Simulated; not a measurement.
Consider Te2Mo.

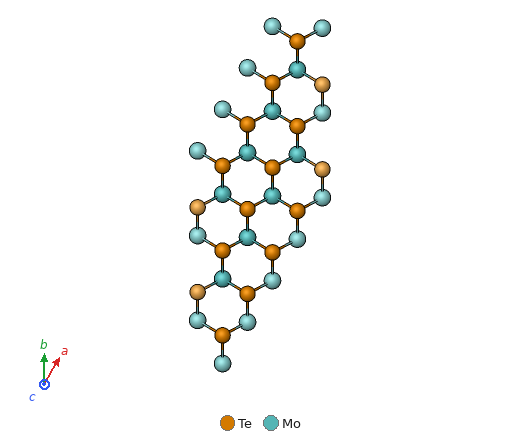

The structure (tellurium orange, molybdenum teal). 3×2×1 cells are drawn. Some periodic images of atoms are drawn too.

The cell holds 3 atoms: 2 Te and 1 Mo. Cell: a = 3.413 Å, b = 5.974 Å, c = 18.620 Å, α = 90.0°, β = 90.0°, γ = 31.0°. It derives from Te2Mo. One layer cut from layered Te2Mo. Vacuum lies along c.

```xyz
3
Lattice="3.4129 0.0000 0.0000 5.1193 3.0788 0.0000 0.0000 0.0000 18.6200" Properties=species:S:1:pos:R:3
Te    0.0000    0.0000   11.1181
Te    0.0000    0.0000    7.5019
Mo    3.4129    2.0525    9.3100
```

Method: DFT, PBE, plane-wave PAW, default files, scalar-relativistic, independent-particle optical response without local fields. Settings: response mesh 26×26×1, line width 0.15 eV, cutoff 420 eV, fixed occupations, geometry relaxed. Values taken over the cell's volume include its vacuum. The atoms keep their fractional positions in the strained cell; they aren't relaxed. Excitons and phonon-assisted transitions are missing, and so are local fields; PBE gaps are as a rule too small, which pulls the onset down and the polarisability up.

Question: What does the calculation give for the absorbance of the free sheet against photon energy?

Light drives vertical transitions, so the absorption sets in only above the least direct gap, 1.22 eV, apart from the broadening. The most distinct maxima of the absorbance of the free sheet (E ∥ x) lie at 1.80, 3.40, 5.00 and 8.60 eV, the highest at 3.4 eV. It passes 3 % of its top at 1.15 eV.

The absorbance of the free sheet has structure finer than the step of the table below, so its rows give means over 1 eV, whole bins alone (the curve runs from 0 to 20 eV). Peaks (eV: height): E ∥ x 1.8: 16.9, 3.4: 23.1, 5.0: 23.0, 8.6: 20.6; E ∥ y 1.8: 18.4, 3.6: 21.9, 5.0: 22.2, 8.8: 18.9.

Table of absorbance of the free sheet by photon energy; means over each step:

| photon energy (eV) | E ∥ x (%) | E ∥ y (%) |
| --- | --- | --- |
| 1 | 1.44 | 1.45 |
| 2 | 10.1 | 11.9 |
| 3 | 18.9 | 19.0 |
| 4 | 18.6 | 17.5 |
| 5 | 18.8 | 18.3 |
| 6 | 7.65 | 7.32 |
| 7 | 6.53 | 7.22 |
| 8 | 14.5 | 12.3 |
| 9 | 16.7 | 16.6 |
| 10 | 10.6 | 11.5 |
| 11 | 8.27 | 8.30 |
| 12 | 7.15 | 7.38 |
| 13 | 6.64 | 6.77 |
| 14 | 5.14 | 5.21 |
| 15 | 4.16 | 4.33 |
| 16 | 3.13 | 2.96 |
| 17 | 2.74 | 2.84 |
| 18 | 2.24 | 2.25 |
| 19 | 1.91 | 1.95 |

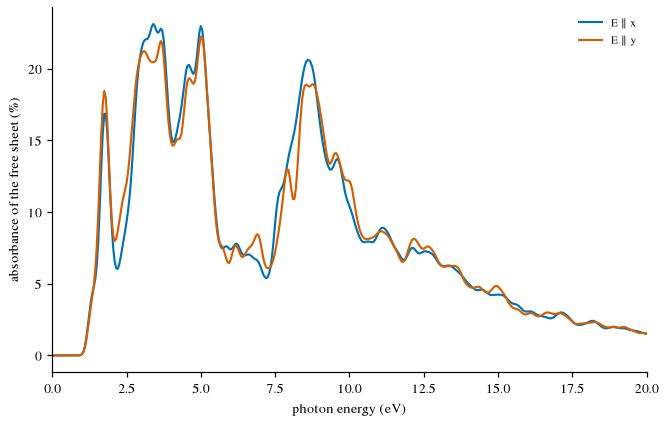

Absorbance of the free sheet against photon energy.

The run (SCF and optical response, PBE, Te2Mo, 3 atoms, k-mesh 15×15×1, cutoff 420 eV, dense mesh 26×26×1) took 3.3 min on 4 threads of Arm Neoverse V2, shared host.

[Logs are printed without paths, hosts, clocks, repeated set-up lines and the standing remarks that a program may print on its own settings, such as how far it seeks lower states.]

[Hosts, paths, dates, database ids (printed as entryN), source tags and the programs' standing remarks are cut or masked in the printed files.]
